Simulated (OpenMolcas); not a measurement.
# AsH3 (arsine) at HF/ANO-S-VDZP (Cholesky decomposition)

Aim: the vertical singlet–triplet gap of AsH3 (arsine) at HF/ANO-S-VDZP (Cholesky decomposition), from 2 runs. 

The calculation is run with OpenMolcas 26.06.

**The experiment to reproduce.**

From NIST CCCBDB, for the gas: dipole moment 0.2 D.

The runs below are set against these values where they give the same quantity.

## Step 1: The molecule

The species is AsH3 (4 atoms), meant as a singlet with charge 0. SMILES: `[AsH3]`. The shape is that of a PBE0-D4/def2-TZVP optimisation.

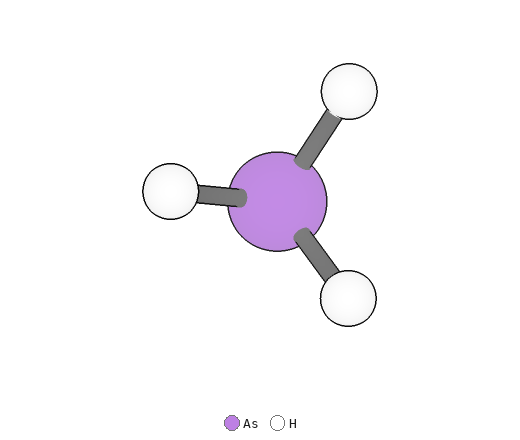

Viewed from a chosen angle; arsenic purple, hydrogen white.

## Step 2: A single-point energy at HF/ANO-S-VDZP (Cholesky decomposition)

The input, geom.xyz:

```xyz
4

As    -0.215800     0.487600    -0.346000
H      0.349900     0.630300     1.059400
H     -1.068000    -0.705500     0.061100
H      0.933900    -0.412500    -0.774500
```

The input, job.inp:

```
&GATEWAY
 Coord
 geom.xyz
 Basis
 ANO-S-VDZP
 Group
 NoSym

&SEWARD
 Low

&SCF
 PrOrbitals
 0
```

The run is started by

```
$ export MOLCAS_MEM=1860
$ pymolcas job.inp > job.log
```

Output:

```text
--- Start Module: gateway ---
[...]
--- Stop Module: gateway /rc=_RC_ALL_IS_WELL_ ---
--- Start Module: seward ---
[...]
      Basis functions           42
--- Stop Module: seward /rc=_RC_ALL_IS_WELL_ ---
[...]
--- Start Module: scf ---
[...]
       Convergence after   9 Iterations
[...]
::    Total SCF energy                              -2235.9555599863
[...]
      Total spin, S                                     0.0000000000
[...]
      Total electronic charge=   36.000000
      Total            charge=   -0.000000
[...]
      Dipole Moment (debye):
      Origin of the operator (angstrom)=   -0.2046    0.4624   -0.3281
                   X=  1.2185E-01               Y= -2.7282E-01               Z=  1.9514E-01           Total=  3.5687E-01
      Quadrupole Moment (debye*angstrom):
[...]
--- Stop Module: scf /rc=_RC_ALL_IS_WELL_ ---
[...]
```

It took 2.8 s on 1 thread of Arm Neoverse V1, shared host; peak memory 0.082 GiB.

## Step 3: The triplet at the same level

geom.xyz is that of step 2.

The input, job.input:

```
* AsH3 Hartree-Fock
>>> EXPORT MOLCAS_PRINT=2

&GATEWAY
  Coord=geom.xyz
  Basis=ANO-S-VDZP
  Group=NoSym

&SEWARD
  Low

&SCF
  UHF
  Spin=3
  PrOrbitals=0
```

The run is started by

```
$ export MOLCAS_MEM=1860
$ pymolcas job.input > job.log
```

Output:

```text
--- Start Module: gateway ---
[...]
--- Stop Module: gateway /rc=_RC_ALL_IS_WELL_ ---
--- Start Module: seward ---
[...]
      Basis functions           42
--- Stop Module: seward /rc=_RC_ALL_IS_WELL_ ---
[...]
--- Start Module: scf ---
[...]
       Convergence after  44 Iterations
[...]
::    Total SCF energy                              -2235.7476180672
[...]
      Total spin, S                                     1.0057025510
[...]
      Total electronic charge=   36.000000
      Total            charge=   -0.000000
[...]
      Dipole Moment (debye):
      Origin of the operator (angstrom)=   -0.2046    0.4624   -0.3281
                   X= -3.9462E-02               Y= -5.0858E-02               Z= -1.1027E-01           Total=  1.2769E-01
      Quadrupole Moment (debye*angstrom):
[...]
--- Stop Module: scf /rc=_RC_ALL_IS_WELL_ ---
[...]
```

Run time: 5.1 s. Hardware: 1 thread of Arm Neoverse V1, shared host; peak memory 0.082 GiB.

## Step 4: Results

At HF/ANO-S-VDZP (Cholesky decomposition):

| quantity | value |
| --- | --- |
| singlet: total energy | -2235.95556 Eh |
| singlet: dipole moment | 0.36 D |
| singlet: HOMO energy | -10.36 eV |
| singlet: LUMO energy | 2.93 eV |
| singlet: HOMO–LUMO gap | 13.29 eV |
| triplet: total energy | -2235.74762 Eh |
| triplet: dipole moment | 0.13 D |
| triplet: HOMO energy (highest over α and β) | -4.29 eV |
| triplet: LUMO energy (lowest over α and β) | -1.21 eV |
| triplet: ⟨S²⟩ | 2.017 |
| vertical energy of the triplet above the singlet | 5.658 eV |

At this shape the triplet lies 5.66 eV (130 kcal/mol) above the singlet. Mulliken charges (singlet) run from -0.07 on H3 to +0.20 on As1; they depend strongly on the basis. At HF/ANO-S-VDZP: The measured dipole moment is 0.20 D (NIST CCCBDB); the computed value is 0.16 D (78 %) too high.
